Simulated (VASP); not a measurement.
**Single-point calculation, with input and output: MnAg₂O₂ (part 1 of 2)**

MnAg₂O₂ (slab, 5 atoms in the cell), computed with Kohn-Sham DFT of a periodic cell, PBE, VASP PAW PBE potentials, minimal, spin-polarised (VASP 6.6.1).

The structure derives from a Materials Project entry. It belongs to a series of runs on one base structure; here: scf = ALGO=Normal IMIX=4 AMIX=0.02 BMIX=1.0 MAXMIX=-45 NELMDL=-5 EDIFF=1e-06 NELM=60 AMIX_MAG=1.6 BMIX_MAG=1.0 empty=6; the (0 0 1) slab of MnAgO2, cut from the database cell, not relaxed.

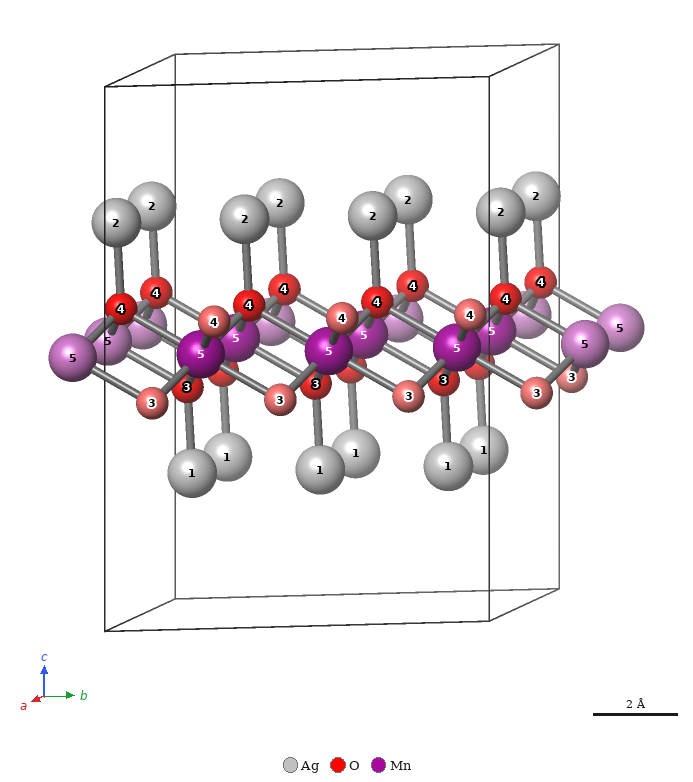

The input geometry (ball-and-stick view of the 2 × 3 repeat of the cell, with the vacuum cut short, seen slightly off an axis; neighbours outside the cell are drawn fainter; atoms are numbered from 1 in the order of the input). Near neighbours in the crystal (not all of them lie inside the picture): Ag has 1 O at 2.09 Å; O has 1 Ag at 2.09 Å and 3 Mn at 1.94 to 2.24 Å; Mn has 6 O at 1.94 to 2.24 Å.

INCAR:
```
SYSTEM = MnAg2O2
ALGO = Normal ; AMIX = 0.02
AMIX_MAG = 1.6 ; BMIX = 1.0
BMIX_MAG = 1.0 ; DIPOL = 0.5 0.5 0.500
EDIFF = 1E-6 ; ENCUT = 500
GGA = PE ; IDIPOL = 3
IMIX = 4 ; ISIF = 2
ISMEAR = 0 ; ISPIN = 2
LASPH = .TRUE. ; LCHARG = .FALSE.
LDIPOL = .TRUE. ; LMAXMIX = 4
LORBIT = 11 ; LREAL = .FALSE.
LWAVE = .FALSE. ; MAGMOM = 0 0 0 0 4
MAXMIX = -45 ; NBANDS = 26
NELM = 60 ; NELMDL = -5
PREC = Accurate ; SIGMA = 0.05
```

KPOINTS:
```
k-points
0
G
  6 6 1
  0 0 0
```

POSCAR:
```
MnAg2O2
1.0
    2.9031867512      0.0000000000      0.0000000000
   -1.4515933756      2.7740408469      0.0000000000
    0.0000000000      0.0000000000     21.2114510752
Ag O Mn
2 2 1
Direct
    0.2365712120      0.4731424240      0.3535825990
    0.4731424240      0.9462848480      0.6464174010
    0.2149774630      0.4299549260      0.4518629250
    0.4947361730      0.9894723460      0.5481370750
    0.8548568180      0.7097136360      0.5000000000
```

Hardware: 1 thread of AMD EPYC (Zen 3), 200 GiB of memory available, shared host.

Run as:
```bash
cat potpaw_PBE.64/Ag/POTCAR potpaw_PBE.64/O/POTCAR potpaw_PBE.64/Mn/POTCAR > POTCAR
mpirun -np 1 vasp_std > vasp.out
```

OSZICAR:
```
N       E                     dE             d eps       ncg     rms          rms(c)
DAV:   1     0.370036915808E+03    0.37004E+03   -0.17332E+04  1352   0.133E+03
DAV:   2     0.327851025517E+02   -0.33725E+03   -0.32324E+03  1472   0.326E+02
DAV:   3    -0.305141146115E+02   -0.63299E+02   -0.60954E+02  2188   0.137E+02
DAV:   4    -0.342954391724E+02   -0.37813E+01   -0.37128E+01  1728   0.386E+01
DAV:   5    -0.343946582984E+02   -0.99219E-01   -0.98557E-01  1818   0.641E+00    0.250E+01
DAV:   6    -0.330404084849E+02    0.13542E+01   -0.10374E+00  2084   0.979E+00    0.237E+01
DAV:   7    -0.307833443264E+02    0.22571E+01   -0.34982E+00  2084   0.142E+01    0.215E+01
DAV:   8    -0.301957839026E+02    0.58756E+00   -0.12225E+00  2014   0.122E+01    0.209E+01
DAV:   9    -0.295851755806E+02    0.61061E+00   -0.28436E-01  2096   0.657E+00    0.205E+01
DAV:  10    -0.283444745128E+02    0.12407E+01   -0.11109E+00  2066   0.131E+01    0.188E+01
DAV:  11    -0.271858537334E+02    0.11586E+01   -0.20751E+00  1934   0.151E+01    0.154E+01
DAV:  12    -0.270455266326E+02    0.14033E+00   -0.24634E+00  2118   0.171E+01    0.116E+01
DAV:  13    -0.274067563272E+02   -0.36123E+00   -0.36128E-01  1882   0.551E+00    0.108E+01
DAV:  14    -0.272810516188E+02    0.12570E+00   -0.73921E-02  1624   0.171E+00    0.102E+01
DAV:  15    -0.249745741606E+02    0.23065E+01   -0.96515E+00  1498   0.896E+00    0.699E+00
DAV:  16    -0.256641506125E+02   -0.68958E+00   -0.62947E-01  1656   0.577E+00    0.559E+00
DAV:  17    -0.260698795568E+02   -0.40573E+00   -0.30842E-01  1746   0.441E+00    0.389E+00
DAV:  18    -0.273040726842E+02   -0.12342E+01   -0.18727E+00  1742   0.811E+00    0.225E+00
DAV:  19    -0.271326635996E+02    0.17141E+00   -0.10185E+00  1632   0.512E+00    0.250E+00
DAV:  20    -0.270644391463E+02    0.68224E-01   -0.48039E-02  1490   0.146E+00    0.219E+00
DAV:  21    -0.270948884697E+02   -0.30449E-01   -0.42888E-03  1754   0.517E-01    0.229E+00
DAV:  22    -0.271671606394E+02   -0.72272E-01   -0.17137E-01  1478   0.164E+00    0.156E+00
DAV:  23    -0.272928708431E+02   -0.12571E+00   -0.21587E-01  1730   0.202E+00    0.776E-01
DAV:  24    -0.272945880727E+02   -0.17172E-02   -0.27968E-02  1832   0.889E-01    0.441E-01
DAV:  25    -0.273189401408E+02   -0.24352E-01   -0.51272E-03  1524   0.406E-01    0.406E-01
DAV:  26    -0.273376074180E+02   -0.18667E-01   -0.27766E-03  1622   0.175E-01    0.378E-01
DAV:  27    -0.273389481102E+02   -0.13407E-02   -0.14701E-02  1466   0.362E-01    0.284E-01
DAV:  28    -0.273031435509E+02    0.35805E-01   -0.66122E-03  1546   0.346E-01    0.190E-01
DAV:  29    -0.273195065447E+02   -0.16363E-01   -0.82066E-04  1778   0.254E-01    0.158E-01
DAV:  30    -0.273313457706E+02   -0.11839E-01   -0.20179E-03  1490   0.151E-01    0.155E-01
DAV:  31    -0.273510569246E+02   -0.19711E-01   -0.46534E-03  1450   0.178E-01    0.106E-01
DAV:  32    -0.273752395882E+02   -0.24183E-01   -0.26931E-03  1694   0.215E-01    0.741E-02
DAV:  33    -0.273741365897E+02    0.11030E-02   -0.85577E-05  1494   0.569E-02    0.683E-02
DAV:  34    -0.273736705726E+02    0.46602E-03   -0.90018E-05  1596   0.555E-02    0.704E-02
DAV:  35    -0.273746245067E+02   -0.95393E-03   -0.39260E-04  1446   0.903E-02    0.734E-02
DAV:  36    -0.273758397580E+02   -0.12153E-02   -0.33444E-04  1596   0.131E-01    0.382E-02
DAV:  37    -0.273760287606E+02   -0.18900E-03   -0.93120E-05  1678   0.779E-02    0.200E-02
DAV:  38    -0.273760411910E+02   -0.12430E-04   -0.12548E-05  1492   0.255E-02    0.213E-02
DAV:  39    -0.273760301781E+02    0.11013E-04   -0.27612E-06  1090   0.136E-02    0.204E-02
DAV:  40    -0.273760629007E+02   -0.32723E-04   -0.20036E-05  1498   0.339E-02    0.149E-02
DAV:  41    -0.273760476716E+02    0.15229E-04   -0.25703E-05  1436   0.381E-02    0.638E-03
DAV:  42    -0.273760406081E+02    0.70635E-05   -0.16581E-06  1066   0.115E-02    0.456E-03
DAV:  43    -0.273760408952E+02   -0.28709E-06   -0.15997E-07   848   0.377E-03
   1 F= -.27376041E+02 E0= -.27374446E+02  d E =-.319027E-02  mag=     3.4869
```

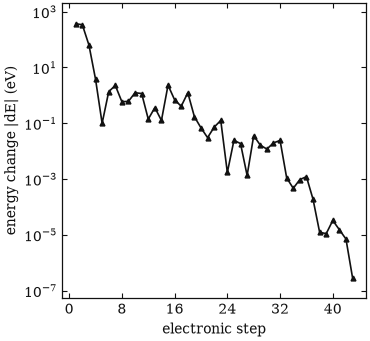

Convergence of the self-consistent field: energy change |dE| against the electronic step. It takes 43 electronic steps. The density is held fixed in the first few steps, and dE rises again when its update begins.

Parts of OUTCAR:
```
SYSTEM = MnAg2O2
   AMIX = 0.02
   AMIX_MAG = 1.6
   EDIFF = 1E-6
   ENCUT = 500
   GGA = PE
   IMIX = 4
   ISIF = 2
   ISMEAR = 0
   ISPIN = 2
   LASPH = .TRUE.
   LORBIT = 11
   LREAL = .FALSE.
   NELM = 60
   NELMDL = -5
   PREC = Accurate

 Found     13 irreducible k-points:

 Following reciprocal coordinates:
            Coordinates               Weight
  0.000000  0.000000  0.000000      1.000000
  0.166667  0.000000  0.000000      4.000000
  0.333333  0.000000  0.000000      4.000000
  0.500000  0.000000  0.000000      2.000000
  0.000000  0.166667  0.000000      2.000000
  0.166667  0.166667  0.000000      4.000000
   k-points           NKPTS =     13   k-points in BZ     NKDIM =     13   number of bands    NBANDS=     26
   number of dos      NEDOS =    301   number of ions     NIONS =      5
   total plane-waves  NPLWV =  92160
   dimension x,y,z NGX =    24 NGY =   24 NGZ =  160
   dimension x,y,z NGXF=    48 NGYF=   48 NGZF=  320
   ions per type =               2   2   1
   NGX,Y,Z   is equivalent  to a cutoff of  13.74, 12.74, 12.54 a.u.
   NGXF,Y,Z  is equivalent  to a cutoff of  27.49, 25.49, 25.08 a.u.
 SYSTEM =  MnAg2O2
   PREC   = accura    normal or accurate (medium, high low for compatibility)
   ISTART =      0    job   : 0-new  1-cont  2-samecut
   ICHARG =      2    charge: 1-file 2-atom 10-const
   ISPIN  =      2    spin polarized calculation?
   LNONCOLLINEAR =      F non collinear calculations
   LSORBIT =      F    spin-orbit coupling
   LASPH  =      T    aspherical Exc in radial PAW
   ENCUT  =  500.0 eV  36.75 Ry    6.06 a.u.   5.29  5.71 38.67*2*pi/ulx,y,z
   NELM   =     60;   NELMIN=  2; NELMDL= -5     # of ELM steps
   EDIFF  = 0.1E-05   stopping-criterion for ELM
   LREAL  =      F    real-space projection
   EDIFFG = 0.1E-04   stopping-criterion for IOM
   NSW    =      0    number of steps for IOM
   IBRION =     -1    ionic relax: 0-MD 1-quasi-New 2-CG
   NFREE  =      0    steps in history (QN), initial steepest desc. (CG)
   ISIF   =      2    stress and relaxation
   ISYM   =      2    0-nonsym 1-usesym 2-fastsym
   POTIM  = 0.5000    time-step for ionic-motion
   TEBEG  =    0.0;   TEEND  =   0.0 temperature during run
   PSTRESS=    0.0 pullay stress
   NELECT =      41.0000    total number of electrons
   NUPDOWN=      -1.0000    fix difference up-down
   EMIN   =  10.00;   EMAX   =-10.00  energy-range for DOS
   EFERMI =   0.00;   METHOD = LEGACY
   ISMEAR =     0;   SIGMA  =   0.05  broadening in eV -4-tet -1-fermi 0-gaus
   EFERMI_NEDOS =   21; number of points for ismear=-14 and -15
   IALGO  =     38    algorithm
   IMIX   =      4    mixing-type and parameters
     AMIX     =   0.02;   BMIX     =  1.00
     AMIX_MAG =   1.60;   BMIX_MAG =  1.00
  volume/ion in A,a.u.               =      34.17       230.56
  Fermi-wavevector in a.u.,A,eV,Ry     =   1.017380  1.922570 14.082886  1.035063
  Thomas-Fermi vector in A             =   2.150778
   LORBIT       =     11    0 simple, 1 ext, 2 COOP (PROOUT), +10 PAW based schemes
   GGA     = PE    functional components
   LHFCALC =     F    Hartree Fock is set to
   AEXX    =    0.0000 exact exchange contribution
   IVDW    =     0    specifies the selected vdW correction
   LEPSILON=     F    determine dielectric tensor
   LRPA    =     F    only Hartree local field effects (RPA)
 spin polarized calculation
 Gauss-broadening in eV      SIGMA  =   0.05
  energy-cutoff  :      500.00
  volume of cell :      170.83
 maximum number of plane-waves:      4375
 NGX is ok and might be reduce to    24
   NGX = 11   NGY = 11   NGZ = 77

 dipolmoment           0.000000      0.000000      0.000000 electrons x Angstroem

 number of electron      41.0000005 magnetization       3.4869775

 dipolmoment           0.000000      0.000000     -0.000000 electrons x Angstroem

 Free energy of the ion-electron system (eV)
  ---------------------------------------------------
  ext. energy  EPLUGINS =         0.00000000
  ---------------------------------------------------
  free energy    TOTEN  =       -27.37604090 eV

  energy without entropy =      -27.37285063  energy(sigma->0) =      -27.37444576

 E-fermi :  -0.7772     XC(G=0):  -5.3393     alpha+bet : -4.5539

 val. band max:       -0.7840031012   @ k =   0.1667   0.1667   0.0000
 cond. band min:      -0.6780710936   @ k =   0.3333   0.0000   0.0000
 fundamental gap:      0.1059320076
 Fermi energy:        -0.7771959562

 spin component 1

 k-point     1 :       0.0000    0.0000    0.0000
  band No.  band energies     occupation
      1     -20.5433      1.00000
      2     -19.2424      1.00000
      3      -8.1462      1.00000
      4      -6.7616      1.00000
      5      -6.7066      1.00000
      6      -5.7369      1.00000
      7      -5.6793      1.00000
      8      -5.5560      1.00000
      9      -4.7851      1.00000
     10      -4.7843      1.00000
     11      -4.1984      1.00000
     12      -4.1733      1.00000
     13      -4.1667      1.00000
     14      -4.1147      1.00000
     15      -3.8089      1.00000
     16      -3.6625      1.00000
     17      -3.6395      1.00000
     18      -3.5050      1.00000
     19      -3.0941      1.00000
     20      -2.8360      1.00000
     21      -2.7897      1.00000
     22      -1.4672      1.00000
     23      -1.4140      1.00000
     24      -0.3556      0.00000
     25       0.9641      0.00000
     26       2.5164      0.00000

 k-point     2 :       0.1667    0.0000    0.0000
  band No.  band energies     occupation
      1     -20.2944      1.00000
      2     -19.2598      1.00000
      3      -7.8019      1.00000
      4      -7.1976      1.00000
      5      -6.5089      1.00000
      6      -5.4792      1.00000
      7      -5.4206      1.00000
      8      -4.9717      1.00000
      9      -4.7766      1.00000
     10      -4.7314      1.00000
     11      -4.5828      1.00000
     12      -4.5149      1.00000
     13      -4.1858      1.00000
     14      -4.1708      1.00000
     15      -3.9168      1.00000
     16      -3.8189      1.00000
     17      -3.7660      1.00000
     18      -3.6571      1.00000
     19      -3.0113      1.00000
     20      -2.9509      1.00000
     21      -2.4073      1.00000
     22      -1.2716      1.00000
     23      -1.0276      1.00000
     24      -0.5653      0.00000
     25       0.5158      0.00000
     26       3.4302      0.00000

 k-point     3 :       0.3333    0.0000    0.0000
  band No.  band energies     occupation
      1     -19.7479      1.00000
      2     -19.3053      1.00000
      3      -7.5105      1.00000
      4      -7.1213      1.00000
      5      -6.7038      1.00000
      6      -6.1740      1.00000
      7      -5.4186      1.00000
      8      -5.1900      1.00000
      9      -5.1666      1.00000
     10      -5.0771      1.00000
     11      -4.3592      1.00000
     12      -4.1315      1.00000
     13      -3.8358      1.00000
     14      -3.7930      1.00000
     15      -3.7440      1.00000
     16      -3.6192      1.00000
     17      -3.6085      1.00000
     18      -3.0081      1.00000
     19      -2.7721      1.00000
     20      -2.5551      1.00000
     21      -2.4400      1.00000
     22      -1.4075      1.00000
     23      -0.2719      0.00000
     24      -0.1721      0.00000
     25       0.7672      0.00000
     26       5.3098      0.00000

 k-point     4 :       0.5000    0.0000    0.0000
  band No.  band energies     occupation
      1     -19.3906      1.00000
      2     -19.3872      1.00000
      3      -7.9863      1.00000
      4      -6.7745      1.00000
      5      -6.6121      1.00000
      6      -6.1516      1.00000
      7      -5.8421      1.00000
      8      -5.3867      1.00000
      9      -5.3846      1.00000
     10      -4.9578      1.00000
     11      -4.5866      1.00000
     12      -4.0886      1.00000
     13      -3.8649      1.00000
     14      -3.6862      1.00000
     15      -3.4784      1.00000
     16      -3.2645      1.00000
     17      -3.2261      1.00000
     18      -3.1828      1.00000
     19      -2.9961      1.00000
     20      -2.3500      1.00000
     21      -2.2887      1.00000
     22      -0.5674      0.00000
     23       0.4587      0.00000
     24       1.8475      0.00000
     25       1.8517      0.00000
     26       4.0011      0.00000
```

The PBE single point behind this (5 atoms in its input) needed 6.9 min (wall time) on one MPI rank of AMD EPYC 7R43 (Zen 3). The machine was shared with other jobs, which can slow a run.
